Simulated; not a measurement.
**ZrS: density, localisation and related maps**

The calculation's input:

```
crystal:
  lattice:
    - [5.2249290062, 0.0, 0.0]
    - [0.0, 2.6124645031, -2.6124645031]
    - [0.0, 7.8373935092, 7.8373935092]
  atoms:
    - { symbol: Zr, position: [0.0, 0.0, 0.3333333333] }
    - { symbol: Zr, position: [0.5, 0.5, 0.5] }
    - { symbol: Zr, position: [0.0, 0.0, 0.6666666667] }
    - { symbol: Zr, position: [0.5, 0.5, 0.8333333333] }
    - { symbol: Zr, position: [0.0, 0.0, 0.0] }
    - { symbol: Zr, position: [0.5, 0.5, 0.1666666667] }
    - { symbol: S, position: [0.5, 0.0, 0.3333333333] }
    - { symbol: S, position: [0.0, 0.5, 0.5] }
    - { symbol: S, position: [0.5, 0.0, 0.6666666667] }
    - { symbol: S, position: [0.0, 0.5, 0.8333333333] }
    - { symbol: S, position: [0.5, 0.0, 0.0] }
    - { symbol: S, position: [0.0, 0.5, 0.1666666667] }
basis:
  ecutwfc: 500
kpoints:
  mp_grid: { grid: [11, 16, 6] }
hamiltonian:
  xc: r2scan
scf:
  occupations: { method: gaussian, width: 0.15 }
output:
  forces: true
  stress: true
  eigenvalues: true
  write_density: true
  write_potential: true
  elf: true
  volumetric_format: npy
```

Launched as:

```sh
dft run input.yaml --threads 2 --pin off --max-ram 5120MiB --backend cpu --events-out ev --progress --plain --runs-dir out
```

Space group Fm-3m.

Computed with DFT r2SCAN, scalar-relativistic, plane waves, PAW.

Core electrons are frozen (PAW), and the valence fields are smoothed inside the atomic spheres.

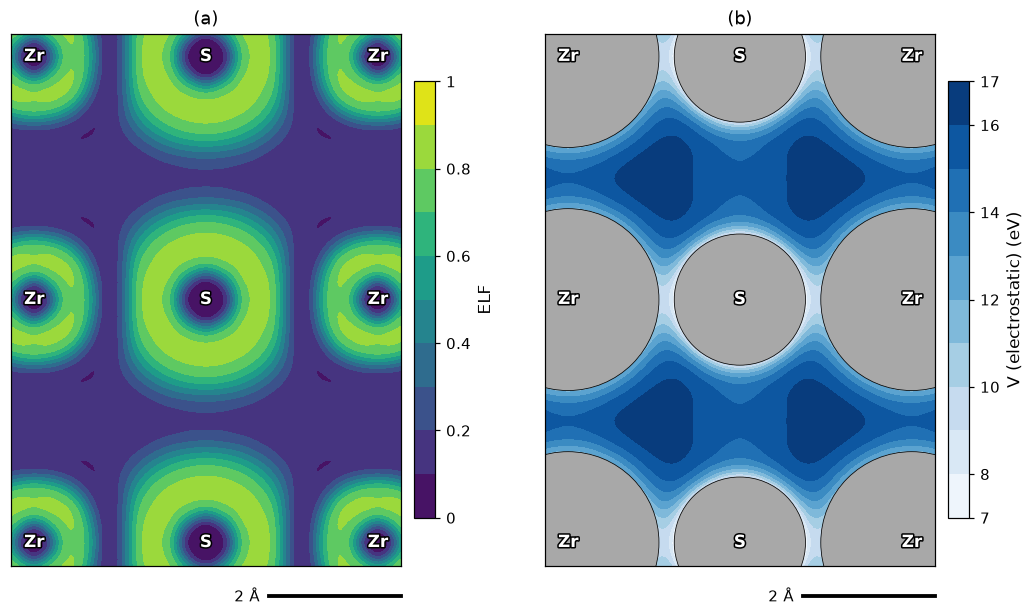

Figure 1. (a) electron localisation function; (b) electrostatic potential (local pseudopotential plus Hartree) felt by an electron on the (001) plane of the calculation cell. Grey discs cover the atomic cores in the potential map.

### Read the bonding off the picture.

- The plane passes through Zr and S nuclei.
- Zr–S (2.61 Å): the ELF peaks at about 0.85 in the valence shell of S, 0.9 Å from its nucleus, and is about 0.25 at the midpoint; no shared electron pair shows on this line.
- The features right at Zr lie inside the PAW spheres, where the map follows smoothed inner orbitals and isn't to be read closely.
- Outside the cores the potential energy rises away from the atoms and is highest about 2.2 Å from the nearest atoms; its zero is arbitrary.

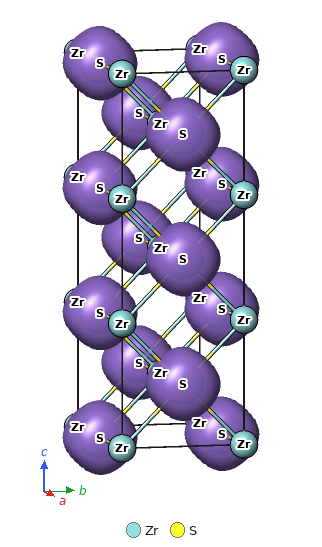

Figure 2. Isosurface of the ELF at 0.75 (purple), seen slightly off an axis. Core shells and regions of very low density are left out. Sticks mark near contacts.

### Describe the localisation domains.

The ELF exceeds this value in six regions wrapped around S (the valence shell of each), counted in one cell of 12 atoms. Regions shared between cells count once.

### Does the calculation give a band gap?

It is metallic or semimetallic at this level of theory: no gap opens.

Run time: the r2SCAN single point behind this (12 atoms in its input) needed 3.2 min (wall time) on 2 threads of AMD EPYC 7R43 (Zen 3), with a peak memory of 2.6 GiB. The host was shared, so the time is rough. The program was a development build.
